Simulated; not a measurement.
# Si2Mo(100): molecular dynamics

Aim: see how the atoms of the slab or sheet move when hot. The start is relaxed first. Runs: 50 steps of 3 fs at constant energy, with velocities drawn for 2400 K; 80 steps of 2 fs under a Langevin thermostat at 2400 K. The slab cell is 2×1.

All numbers below are computed with an electronic-structure code (DFT r2SCAN, plane waves, PAW, scalar-relativistic, no spin polarisation).

**1. The starting structure**

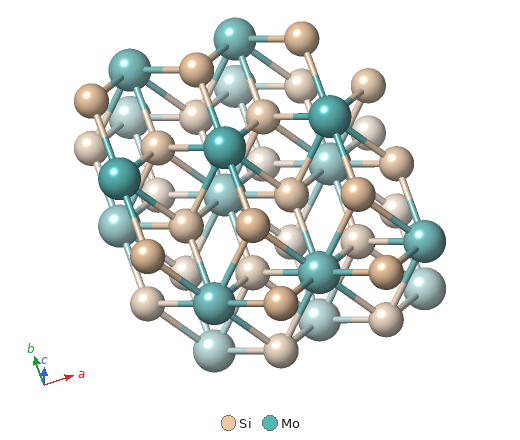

The starting structure, seen from above, slightly tilted (silicon light orange, molybdenum teal). Each atom of the cell is drawn once, with copies of the slab's atoms added to fill out the patch; deeper layers are paler.

As a file:

```xyz
24
Lattice="6.4000 0.0000 0.0000 0.0000 7.8610 0.0000 0.0000 0.0000 17.8000" Properties=species:S:1:pos:R:3 pbc="T T T"
Si    0.0000    2.6177    1.0000
Si    1.6000    1.3128    2.6000
Mo    0.0000    0.0000    1.0000
Si    1.6000    6.5482    2.6000
Si    0.0000    5.2433    1.0000
Mo    1.6000    3.9305    2.6000
Si    0.0000    2.6177    4.2000
Si    1.6000    1.3128    5.8000
Mo    0.0000    0.0000    4.2000
Si    1.6000    6.5482    5.8000
Si    0.0000    5.2433    4.2000
Mo    1.6000    3.9305    5.8000
Si    3.2000    2.6177    1.0000
Si    4.8000    1.3128    2.6000
Mo    3.2000    0.0000    1.0000
Si    4.8000    6.5482    2.6000
Si    3.2000    5.2433    1.0000
Mo    4.8000    3.9305    2.6000
Si    3.2000    2.6177    4.2000
Si    4.8000    1.3128    5.8000
Mo    3.2000    0.0000    4.2000
Si    4.8000    6.5482    5.8000
Si    3.2000    5.2433    4.2000
Mo    4.8000    3.9305    5.8000
```

**2. Preparing the start**

Contents of input.yaml:

```yaml
crystal:
  lattice:
    - [6.4, 0.0, 0.0]
    - [0.0, 7.861, 0.0]
    - [0.0, 0.0, 17.8]
  atoms:
    - { symbol: Si, position: [0.0, 0.333, 0.0561798] }
    - { symbol: Si, position: [0.25, 0.167, 0.1460674] }
    - { symbol: Mo, position: [0.0, 0.0, 0.0561798] }
    - { symbol: Si, position: [0.25, 0.833, 0.1460674] }
    - { symbol: Si, position: [0.0, 0.667, 0.0561798] }
    - { symbol: Mo, position: [0.25, 0.5, 0.1460674] }
    - { symbol: Si, position: [0.0, 0.333, 0.2359551] }
    - { symbol: Si, position: [0.25, 0.167, 0.3258427] }
    - { symbol: Mo, position: [0.0, 0.0, 0.2359551] }
    - { symbol: Si, position: [0.25, 0.833, 0.3258427] }
    - { symbol: Si, position: [0.0, 0.667, 0.2359551] }
    - { symbol: Mo, position: [0.25, 0.5, 0.3258427] }
    - { symbol: Si, position: [0.5, 0.333, 0.0561798] }
    - { symbol: Si, position: [0.75, 0.167, 0.1460674] }
    - { symbol: Mo, position: [0.5, 0.0, 0.0561798] }
    - { symbol: Si, position: [0.75, 0.833, 0.1460674] }
    - { symbol: Si, position: [0.5, 0.667, 0.0561798] }
    - { symbol: Mo, position: [0.75, 0.5, 0.1460674] }
    - { symbol: Si, position: [0.5, 0.333, 0.2359551] }
    - { symbol: Si, position: [0.75, 0.167, 0.3258427] }
    - { symbol: Mo, position: [0.5, 0.0, 0.2359551] }
    - { symbol: Si, position: [0.75, 0.833, 0.3258427] }
    - { symbol: Si, position: [0.5, 0.667, 0.2359551] }
    - { symbol: Mo, position: [0.75, 0.5, 0.3258427] }
basis:
  ecutwfc: 500.0
kpoints:
  mp_grid: { grid: [2, 2, 1] }
hamiltonian:
  xc: r2scan
  pseudopotentials: { kind: paw, paw: { folder: soft_1 } }
scf:
  occupations: { method: fermi_dirac, width: 0.15 }
  lower_state_search: "off"
relax:
  f_tol: 0.08
  max_steps: 25
  adjacent_minimum: "off"
  constraints: [{ sites: [0, 2, 4, 12, 14, 16] }]
```

On the command line:

```
$ dft run input.yaml --threads 4 --pin off --max-ram 10240MiB --backend cpu --events-out ev --progress --plain --runs-dir out
```

The program printed (excerpt; [...] marks lines left out):

```text
Warning: crystal.symmetry: narrowed to the stabiliser of the relax constraints — unitary ops 16 → 8; lowered at sites 0, 2, 4, 7, 9, 11, 12, 14, 16, 19, 21, 23 (the operations that carried what is held of a site onto what its image site leaves free; the constrained walk keeps no symmetry [...]
Warning: RAYON_NUM_THREADS=4 ignored (pool sized by the plan → 4); use --threads N
band count auto-derived: 116 (N_el = 176.0; filled up to band 88; 112 by the electrons, moments and atoms)
[...]
Pseudopotentials: kind: paw
Pseudopotential: Si, paw, valence charge 4, recommended cutoff 500 eV (meta_gga), <dir>
Pseudopotential: Mo, paw, valence charge 14, recommended cutoff 500 eV (meta_gga), <dir>
Functional definition: r2SCAN
[...]
Crystal: 24 atoms, lattice volume = 895.525 Å³
[...]
Symmetry: 8 space group operations
k-points: 4
[...]
SCF iter   1: F=-49900.320061 eV  HF=-49970.394579 eV  |F-HF|=7.01e1  |Δ(HF+E_count)|=         —  Δρ=5.58e-2  dr2=8.18e1  dr2_τ=1.82e0  ethr=3.10e-3  ⟨swp⟩=10.2  Hψ=2796  notcnv=0
[...]
relax step   1: F+E_penalty+E_count = -49959.40242735 eV  Δ(F+E_penalty+E_count) = +0.000e0 eV  max|allowed force component| = 1.695e0 eV/Å  Δτ_max = 0.0000 Å  (8 SCF iters, dr2 threshold 1.00e-4 eV, accepted)
[...]
relax step   2: F+E_penalty+E_count = -49959.89667634 eV  Δ(F+E_penalty+E_count) = -4.942e-1 eV  max|allowed force component| = 9.131e-1 eV/Å  Δτ_max = 0.1947 Å  (6 SCF iters, dr2 threshold 1.00e-4 eV, accepted)
[...]
relax step   3: F+E_penalty+E_count = -49960.08044170 eV  Δ(F+E_penalty+E_count) = -1.838e-1 eV  max|allowed force component| = 5.361e-1 eV/Å  Δτ_max = 0.0974 Å  (5 SCF iters, dr2 threshold 5.21e-5 eV, accepted)
[...]
SCF iter   3: F=-49960.154733 eV  HF=-49960.159633 eV  |F-HF|=4.90e-3  |Δ(HF+E_count)|=   1.69e-2  Δρ=7.50e-4  dr2=8.22e-3  dr2_τ=4.64e-4  ethr=7.62e-5  ⟨swp⟩=2.0  Hψ=725  notcnv=0
```

**3. The output, continued: start relaxed**

Output, continued:

```text
SCF iter   4: F=-49960.157557 eV  HF=-49960.159433 eV  |F-HF|=1.88e-3  |Δ(HF+E_count)|=   2.00e-4  Δρ=2.80e-4  dr2=2.43e-3  dr2_τ=1.24e-4  ethr=4.67e-6  ⟨swp⟩=3.0  Hψ=988  notcnv=0
SCF iter   5: F=-49960.159179 eV  HF=-49960.159189 eV  |F-HF|=9.67e-6  |Δ(HF+E_count)|=   2.45e-4  Δρ=7.59e-5  dr2=9.05e-5  dr2_τ=8.01e-6  ethr=1.38e-6  ⟨swp⟩=2.0  Hψ=712  notcnv=0
SCF iter   6: F=-49960.159215 eV  HF=-49960.159219 eV  |F-HF|=3.68e-6  |Δ(HF+E_count)|=   3.03e-5  Δρ=2.88e-5  dr2=2.09e-5  dr2_τ=7.24e-7  ethr=4.74e-8  ⟨swp⟩=5.0  Hψ=1686  notcnv=0
SCF 4 converged in 6 iterations: F = -49960.159215 eV  dr2 = 2.09e-5
relax step   4: F+E_penalty+E_count = -49960.15921521 eV  Δ(F+E_penalty+E_count) = -7.877e-2 eV  max|allowed force component| = 2.069e-1 eV/Å  Δτ_max = 0.0687 Å  (6 SCF iters, dr2 threshold 8.34e-5 eV, accepted)
SCF iter   1: F=-49960.128220 eV  HF=-49960.120231 eV  |F-HF|=7.99e-3  |Δ(HF+E_count)|=         —  Δρ=1.10e-3  dr2=4.36e-2  dr2_τ=8.15e-2  ethr=1.23e-4  ⟨swp⟩=2.5  Hψ=920  notcnv=0
preconditioner: auto → LDOS  [metal: Δε(μ)=0.118 eV  Ē_g=6.762 eV  σ=0.150 eV  W_gap=0.19  n_scr=130 (ndim 8)  ℏωp=13.1 eV  f_vac=0.516  D(μ)=12.93/eV (n_scr^D=58)  β→1.0]
SCF iter   2: F=-49960.156654 eV  HF=-49960.166711 eV  |F-HF|=1.01e-2  |Δ(HF+E_count)|=   4.65e-2  Δρ=6.56e-4  dr2=1.24e-2  dr2_τ=8.72e-4  ethr=2.48e-5  ⟨swp⟩=2.0  Hψ=951  notcnv=0
SCF iter   3: F=-49960.164004 eV  HF=-49960.165057 eV  |F-HF|=1.05e-3  |Δ(HF+E_count)|=   1.65e-3  Δρ=2.31e-4  dr2=1.32e-3  dr2_τ=5.22e-5  ethr=7.05e-6  ⟨swp⟩=3.2  Hψ=925  notcnv=0
SCF iter   4: F=-49960.164850 eV  HF=-49960.164886 eV  |F-HF|=3.62e-5  |Δ(HF+E_count)|=   1.71e-4  Δρ=6.11e-5  dr2=6.98e-5  dr2_τ=6.23e-6  ethr=7.47e-7  ⟨swp⟩=2.5  Hψ=790  notcnv=0
SCF iter   5: F=-49960.165110 eV  HF=-49960.165109 eV  |F-HF|=8.34e-7  |Δ(HF+E_count)|=   2.23e-4  Δρ=1.73e-5  dr2=2.87e-6  dr2_τ=3.79e-7  ethr=3.96e-8  ⟨swp⟩=2.0  Hψ=804  notcnv=0
SCF iter   6: F=-49960.165111 eV  HF=-49960.165110 eV  |F-HF|=1.55e-7  |Δ(HF+E_count)|=   1.48e-6  Δρ=6.67e-6  dr2=8.14e-7  dr2_τ=3.00e-8  ethr=1.63e-9  ⟨swp⟩=3.0  Hψ=991  notcnv=0
SCF iter   7: F=-49960.165111 eV  HF=-49960.165111 eV  |F-HF|=4.02e-9  |Δ(HF+E_count)|=   3.66e-7  Δρ=3.74e-6  dr2=2.76e-7  dr2_τ=9.10e-9  ethr=4.63e-10  ⟨swp⟩=2.5  Hψ=844  notcnv=0
SCF iter   8: F=-49960.165111 eV  HF=-49960.165111 eV  |F-HF|=6.84e-10  |Δ(HF+E_count)|=   1.29e-7  Δρ=1.17e-6  dr2=2.58e-8  dr2_τ=9.50e-10  ethr=5.68e-11  ⟨swp⟩=5.5  Hψ=1728  notcnv=0
SCF 5 converged in 8 iterations: F = -49960.165111 eV  dr2 = 2.58e-8
relax step   5: F+E_penalty+E_count = -49960.16511085 eV  Δ(F+E_penalty+E_count) = -5.896e-3 eV  max|allowed force component| = 1.231e-1 eV/Å  Δτ_max = 0.0193 Å  (8 SCF iters, accepted)
SCF iter   1: F=-49960.163407 eV  HF=-49960.162558 eV  |F-HF|=8.50e-4  |Δ(HF+E_count)|=         —  Δρ=4.33e-4  dr2=5.15e-3  dr2_τ=8.97e-3  ethr=4.21e-5  ⟨swp⟩=2.0  Hψ=877  notcnv=0
preconditioner: auto → LDOS  [metal: Δε(μ)=0.115 eV  Ē_g=6.764 eV  σ=0.150 eV  W_gap=0.18  n_scr=130 (ndim 8)  ℏωp=13.1 eV  f_vac=0.516  D(μ)=12.86/eV (n_scr^D=58)  β→1.0]
SCF iter   2: F=-49960.166796 eV  HF=-49960.167672 eV  |F-HF|=8.76e-4  |Δ(HF+E_count)|=   5.11e-3  Δρ=1.99e-4  dr2=1.11e-3  dr2_τ=1.09e-4  ethr=2.93e-6  ⟨swp⟩=2.0  Hψ=894  notcnv=0
SCF iter   3: F=-49960.167435 eV  HF=-49960.167550 eV  |F-HF|=1.15e-4  |Δ(HF+E_count)|=   1.22e-4  Δρ=7.43e-5  dr2=1.48e-4  dr2_τ=6.54e-6  ethr=6.32e-7  ⟨swp⟩=3.5  Hψ=1056  notcnv=0
SCF iter   4: F=-49960.167538 eV  HF=-49960.167539 eV  |F-HF|=8.22e-7  |Δ(HF+E_count)|=   1.12e-5  Δρ=2.01e-5  dr2=5.86e-6  dr2_τ=6.40e-7  ethr=8.42e-8  ⟨swp⟩=2.0  Hψ=752  notcnv=0
SCF iter   5: F=-49960.167737 eV  HF=-49960.167737 eV  |F-HF|=2.03e-7  |Δ(HF+E_count)|=   1.98e-4  Δρ=6.56e-6  dr2=7.45e-7  dr2_τ=9.09e-8  ethr=3.33e-9  ⟨swp⟩=2.0  Hψ=814  notcnv=0
SCF iter   6: F=-49960.167738 eV  HF=-49960.167738 eV  |F-HF|=2.49e-8  |Δ(HF+E_count)|=   4.63e-7  Δρ=2.32e-6  dr2=1.54e-7  dr2_τ=6.07e-9  ethr=5.68e-11  ⟨swp⟩=6.0  Hψ=1900  notcnv=0
SCF iter   7: F=-49960.167738 eV  HF=-49960.167738 eV  |F-HF|=1.82e-8  |Δ(HF+E_count)|=   4.29e-8  Δρ=9.12e-7  dr2=2.03e-8  dr2_τ=1.32e-9  ethr=5.68e-11  ⟨swp⟩=5.2  Hψ=1720  notcnv=0
SCF 6 converged in 7 iterations: F = -49960.167738 eV  dr2 = 2.03e-8
relax step   6: F+E_penalty+E_count = -49960.16773763 eV  Δ(F+E_penalty+E_count) = -2.627e-3 eV  max|allowed force component| = 1.540e-2 eV/Å  Δτ_max = 0.0073 Å  (7 SCF iters, accepted)
iter 1 solved again at ethr=1.14e-11 eV; its pass at ethr=3.10e-3 eV (dr2=2.00e-8 eV) is discarded
SCF iter   1: F=-49960.167738 eV  HF=-49960.167738 eV  |F-HF|=1.83e-8  |Δ(HF+E_count)|=         —  Δρ=9.13e-7  dr2=2.03e-8  dr2_τ=1.32e-9  ethr=1.14e-11  ⟨swp⟩=2.8  Hψ=1923  notcnv=0
preconditioner: auto → LDOS  [metal: Δε(μ)=0.111 eV  Ē_g=6.763 eV  σ=0.150 eV  W_gap=0.18  n_scr=130 (ndim 8)  ℏωp=13.1 eV  f_vac=0.516  D(μ)=12.87/eV (n_scr^D=58)  β→1.0]
SCF iter   2: F=-49960.167738 eV  HF=-49960.167738 eV  |F-HF|=1.79e-8  |Δ(HF+E_count)|=  5.82e-11  Δρ=7.54e-7  dr2=1.64e-8  dr2_τ=4.62e-10  ethr=1.14e-11  ⟨swp⟩=5.0  Hψ=1486  notcnv=0
SCF 7 converged in 2 iterations: F = -49960.167738 eV  dr2 = 1.64e-8
SCF converged after 2 iterations
Free energy (F): -49960.167738 eV
Harris-Foulkes:  -49960.167738 eV  (|F-HF|=1.79e-8)
Internal energy: -49959.208094 eV  (E = F + TS)
E sigma→0 (E₀):  -49959.687916 eV
Entropy (-TS):   -0.959643 eV (-39.985 meV/atom)
Fermi energy:    2.686881 eV
--- Per-component energies (eV) ---
  E_band       = -2727.814194
  E_kinetic    = 4053.491693
  E_local      = -80336.857827  (includes V_loc(G=0)·N_el)
  E_nonlocal   = 1539.006644
  E_hartree    = 37980.952229
  E_xc         = -2217.104090
  E_vxc        = -2794.348286  (∫ρ·V_xc dr)
  E_paw        = -34121.029535  (= ΣΔE_a)
  E_vpaw       = -1318.036910  (= ΣTr[D̂ρ^β])
  E_aug_tail   = 0.000424  (compensation charges beyond the density's cutoff)
  E_vtau       = 167.008385  (kinetic-family band-sum trace: ∫τ·v_τ [+ j·A + Jᵃ·Aᵃ] dr)
  E_ewald      = 23145.324905
  E_core_change = -2.992538  (= ΣΔE_core)
  E_smearing   = -0.959643  (= −TS)
  E_closure    = -0.000000  (closes the sum)
  Σ components = -49960.167738   (vs F -49960.167738, Δ=0.00e0)
--- Forces (eV/Å), atoms counted from 1 ---
  atom   1  Si    -0.00000000    -0.75123700    -0.15494573
  atom   2  Si     0.00000000    -0.00661730    -0.00340678
  atom   3  Mo     0.00000000     0.00000000     0.31159707
  atom   4  Si     0.00000000     0.00661730    -0.00340678
  atom   5  Si    -0.00000000     0.75123700    -0.15494573
  atom   6  Mo     0.00000000     0.00000000    -0.01539289
  atom   7  Si     0.00000000    -0.00500274     0.01188377
  atom   8  Si     0.00000000     0.00616424    -0.00055661
  atom   9  Mo    -0.00000000     0.00000000    -0.00341975
  atom  10  Si    -0.00000000    -0.00616424    -0.00055661
  atom  11  Si    -0.00000000     0.00500274     0.01188377
  atom  12  Mo     0.00000000     0.00000000     0.00131046
  atom  13  Si    -0.00000000    -0.75123700    -0.15494573
  atom  14  Si     0.00000000    -0.00661730    -0.00340678
  atom  15  Mo     0.00000000    -0.00000000     0.31159707
  atom  16  Si     0.00000000     0.00661730    -0.00340678
  atom  17  Si     0.00000000     0.75123700    -0.15494573
  atom  18  Mo     0.00000000     0.00000000    -0.01539289
  atom  19  Si     0.00000000    -0.00500274     0.01188377
  atom  20  Si    -0.00000000     0.00616424    -0.00055661
  atom  21  Mo     0.00000000     0.00000000    -0.00341975
  atom  22  Si     0.00000000    -0.00616424    -0.00055661
  atom  23  Si    -0.00000000     0.00500274     0.01188377
  atom  24  Mo     0.00000000     0.00000000     0.00131046
  max |Σ_I F_I| component: 8.83e-5 eV/Å
--- Relaxed structure (6 steps of the walk, 6 accepted, 0 SCFs on fresh bases) ---
  F+E_penalty+E_count = -49960.16773763 eV   max|allowed force component| = 1.540e-2 eV/Å
  atoms:
    - { symbol: Si, position: [0.0, 0.3330000000000001, 0.05617979999999999] }
    - { symbol: Si, position: [0.25, 0.1645692705303514, 0.13760623371626393] }
    - { symbol: Mo, position: [0.0, 0.0, 0.05617979999999999] }
    - { symbol: Si, position: [0.25, 0.8354307294696485, 0.13760623371626393] }
    - { symbol: Si, position: [0.0, 0.6670000000000001, 0.05617979999999999] }
    - { symbol: Mo, position: [0.25, 0.5, 0.140051796150308] }
    - { symbol: Si, position: [1.2037062152420224e-34, 0.33436151457139557, 0.23140835766180595] }
    - { symbol: Si, position: [0.25, 0.17805273046134806, 0.31480750730765805] }
    - { symbol: Mo, position: [-9.07481638834806e-35, 0.0, 0.2312161042845525] }
    - { symbol: Si, position: [0.25, 0.8219472695386518, 0.31480750730765805] }
    - { symbol: Si, position: [0.0, 0.6656384854286045, 0.23140835766180595] }
    - { symbol: Mo, position: [0.25, 0.5, 0.31174946265895415] }
    - { symbol: Si, position: [0.5, 0.3330000000000001, 0.05617979999999999] }
    - { symbol: Si, position: [0.7500000000000001, 0.1645692705303514, 0.13760623371626393] }
    - { symbol: Mo, position: [0.5, 0.0, 0.05617979999999999] }
    - { symbol: Si, position: [0.7500000000000001, 0.8354307294696485, 0.13760623371626393] }
    - { symbol: Si, position: [0.5, 0.6670000000000001, 0.05617979999999999] }
    - { symbol: Mo, position: [0.7500000000000001, 0.5, 0.140051796150308] }
    - { symbol: Si, position: [0.5, 0.33436151457139557, 0.23140835766180595] }
    - { symbol: Si, position: [0.7500000000000001, 0.17805273046134806, 0.31480750730765805] }
    - { symbol: Mo, position: [0.5, 0.0, 0.2312161042845525] }
    - { symbol: Si, position: [0.7500000000000001, 0.8219472695386518, 0.31480750730765805] }
    - { symbol: Si, position: [0.5, 0.6656384854286045, 0.23140835766180595] }
    - { symbol: Mo, position: [0.7500000000000001, 0.5, 0.31174946265895415] }
```

It took 1.9 min on 4 threads of Intel Xeon Platinum 8259CL at 2.50GHz (Skylake/Cascade Lake), shared host; peak memory 3.7 GiB.

Relaxation path:

```
step  energy from step 1 (eV/cell)  largest force component (eV/Å)
   1                        0.0000                          1.6948
   2                       -0.4942                          0.9131
   3                       -0.6780                          0.5361
   4                       -0.7568                          0.2069
   5                       -0.7627                          0.1231
   6                       -0.7653                          0.0154
```

Step 1 is the start. 6 atoms are held fixed.

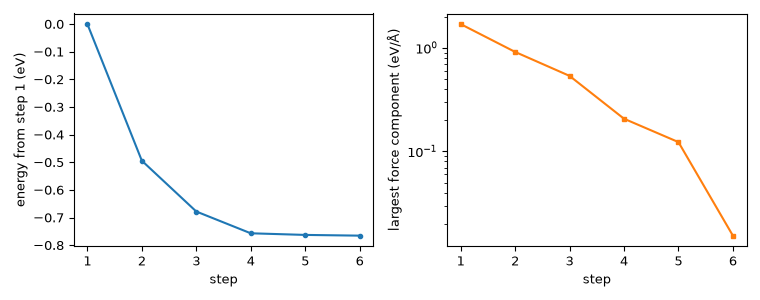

Energy and largest force along the relaxation.

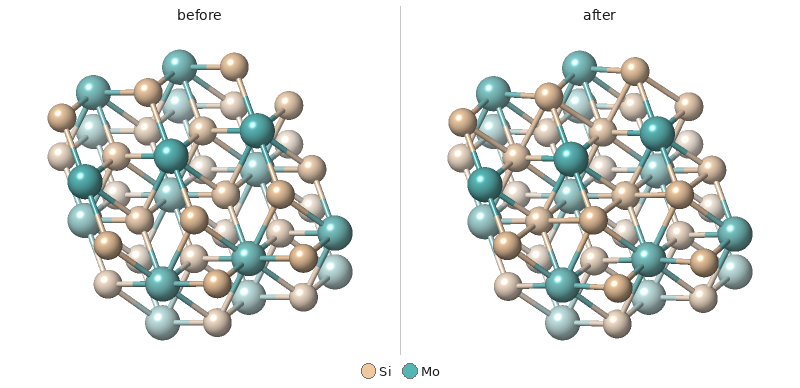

Before and after, at one scale. Each atom of the cell is drawn once, with copies of the slab's atoms added to fill out the patch; deeper layers are paler.

The largest move, 0.25 Å, is shared by several atoms, Mo12 among them.

**4. Run 1**

50 steps of 3 fs at constant energy, with velocities drawn for 2400 K, from the relaxed start.

Contents of input.yaml:

```yaml
crystal:
  lattice:
    - [6.4, 0.0, 0.0]
    - [0.0, 7.861, 0.0]
    - [0.0, 0.0, 17.8]
  atoms:
    - { symbol: Si, position: [0.0, 0.333, 0.0561798] }
    - { symbol: Si, position: [0.25, 0.16456927, 0.13760623] }
    - { symbol: Mo, position: [0.0, 0.0, 0.0561798] }
    - { symbol: Si, position: [0.25, 0.83543073, 0.13760623] }
    - { symbol: Si, position: [0.0, 0.667, 0.0561798] }
    - { symbol: Mo, position: [0.25, 0.5, 0.1400518] }
    - { symbol: Si, position: [0.0, 0.33436151, 0.23140836] }
    - { symbol: Si, position: [0.25, 0.17805273, 0.31480751] }
    - { symbol: Mo, position: [0.0, 0.0, 0.2312161] }
    - { symbol: Si, position: [0.25, 0.82194727, 0.31480751] }
    - { symbol: Si, position: [0.0, 0.66563849, 0.23140836] }
    - { symbol: Mo, position: [0.25, 0.5, 0.31174946] }
    - { symbol: Si, position: [0.5, 0.333, 0.0561798] }
    - { symbol: Si, position: [0.75, 0.16456927, 0.13760623] }
    - { symbol: Mo, position: [0.5, 0.0, 0.0561798] }
    - { symbol: Si, position: [0.75, 0.83543073, 0.13760623] }
    - { symbol: Si, position: [0.5, 0.667, 0.0561798] }
    - { symbol: Mo, position: [0.75, 0.5, 0.1400518] }
    - { symbol: Si, position: [0.5, 0.33436151, 0.23140836] }
    - { symbol: Si, position: [0.75, 0.17805273, 0.31480751] }
    - { symbol: Mo, position: [0.5, 0.0, 0.2312161] }
    - { symbol: Si, position: [0.75, 0.82194727, 0.31480751] }
    - { symbol: Si, position: [0.5, 0.66563849, 0.23140836] }
    - { symbol: Mo, position: [0.75, 0.5, 0.31174946] }
basis:
  ecutwfc: 500.0
kpoints:
  mp_grid: { grid: [2, 2, 1] }
hamiltonian:
  xc: r2scan
  pseudopotentials: { kind: paw, paw: { folder: soft_1 } }
scf:
  occupations: { method: fermi_dirac, width: 0.15 }
  lower_state_search: "off"
md:
  timestep: 3.0
  n_steps: 50
  ensemble: nve
  temperature: 2400.0
  initial_velocities: maxwell_boltzmann
  seed: 40338
  constraints: [{ sites: [0, 2, 4, 12, 14, 16] }]
```

On the command line:

```
$ dft run input.yaml --threads 4 --pin off --max-ram 10240MiB --backend cpu --events-out ev --progress --plain --runs-dir out
```

The program printed (excerpt; [...] marks lines left out):

```text
Warning: md: disabling space-group detection — thermal motion breaks the input geometry's symmetry, so no spatial operation reduces the k-mesh or symmetrises the density; time reversal is kept, so that k and −k are solved as one point where they differ and the mesh holds both, and exact [...]
Warning: RAYON_NUM_THREADS=4 ignored (pool sized by the plan → 4); use --threads N
band count auto-derived: 116 (N_el = 176.0; filled up to band 88; 112 by the electrons, moments and atoms)
[...]
[... 2 set-up lines as earlier in the session ...]
[...]
md step     6: t =    18.00 fs  T =   967.4 K  F+E_penalty+E_count = -49956.80143641 eV  E_kin = 2.250789 eV  conserved = -49954.55064760 eV  (5 SCF iters)
[...]
md step     9: t =    27.00 fs  T =   681.2 K  F+E_penalty+E_count = -49956.13629752 eV  E_kin = 1.584917 eV  conserved = -49954.55138023 eV  (4 SCF iters)
[...]
md step    12: t =    36.00 fs  T =  1023.0 K  F+E_penalty+E_count = -49956.94370537 eV  E_kin = 2.380134 eV  conserved = -49954.56357175 eV  (5 SCF iters)
[...]
md step    13: t =    39.00 fs  T =  1156.2 K  F+E_penalty+E_count = -49957.25589109 eV  E_kin = 2.690179 eV  conserved = -49954.56571173 eV  (5 SCF iters)
[...]
```

**5. The log goes on: dynamics from the start**

The log, continued (excerpt; [...] marks lines left out):

```text
md step    14: t =    42.00 fs  T =  1265.1 K  F+E_penalty+E_count = -49957.50994983 eV  E_kin = 2.943476 eV  conserved = -49954.56647394 eV  (4 SCF iters)
[...]
md step    23: t =    69.00 fs  T =  1053.9 K  F+E_penalty+E_count = -49957.01322519 eV  E_kin = 2.452200 eV  conserved = -49954.56102503 eV  (4 SCF iters)
[...]
  atom   4  Si     0.02160724    -0.29028572    -0.30472374
  atom   5  Si    -0.49539471     0.96690757    -0.30710132
  atom   6  Mo     2.44114883     0.51305721     0.98055208
  atom   7  Si     1.17349411     0.10576213     0.20832233
  atom   8  Si    -0.29015452    -1.22582800    -0.21160056
[...]
--- MD trajectory: 50 steps, t = 0.0 → 150.0 fs ---
  final state: T = 888.9 K   F+E_penalty+E_count = -49956.62919563 eV   E_kin = 2.068079 eV
  conserved energy: peak-to-peak 3.564e-2 eV (1.485e-3 eV/atom) over 150.0 fs
```

Run time: 16 min. Hardware: 4 threads of Intel Xeon Platinum 8259CL at 2.50GHz (Skylake/Cascade Lake), shared host; peak memory 4 GiB.

[end of part 1 of 3]
